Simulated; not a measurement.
# Real and imaginary parts of ε for BaS

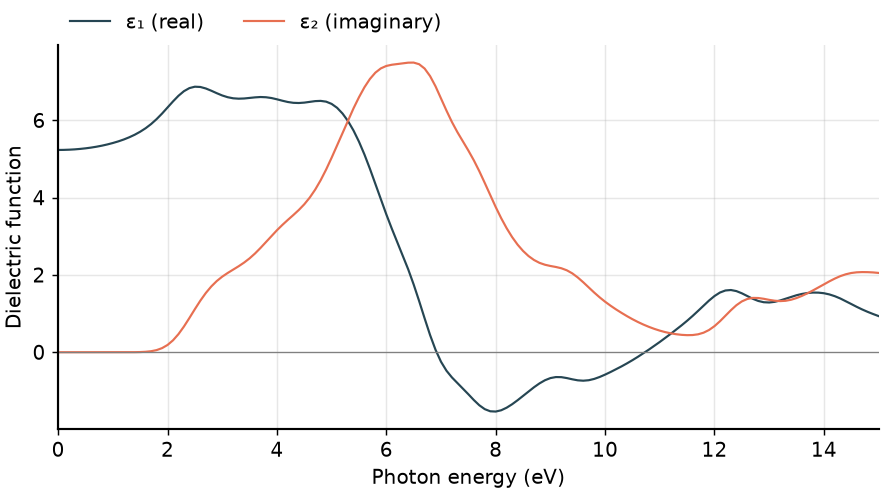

BaS (space group Fm3̄m, No. 225), with a = 6.388 Å. The run used PBE, for independent particles, on a mesh of 10 × 10 × 10 k-points, with Gaussian lines of 0.74 eV full width.

With the ions held still, the dielectric constant at zero frequency is 5.23; its root, 2.29, is the refractive index between the lattice vibrations and the gap. ε₂ is largest at 6.5 eV, where it reaches 7.50. ε₁ is negative from 6.9 to 10.7 eV; at normal incidence a surface reflects 19 to 38 % of that light. The smallest vertical gap on the mesh is 2.31 eV.

Small bumps, above all near the onset, can be left over from the k-mesh. The attraction between electron and hole is left out; it would move strength to lower energies. Local fields are left out too. Since PBE tends to underestimate gaps, a measured spectrum probably starts at higher energy, and what the run absorbs below the true gap is an error of the functional.

Unless a measurement is named, the values are calculated.

The run (SCF and optical response, PBE, BaS, 2 atoms, k-mesh 4×4×4, cutoff 420 eV, dense mesh 10×10×10) took 1.9 s on 16 threads of Arm Neoverse V2, shared host.
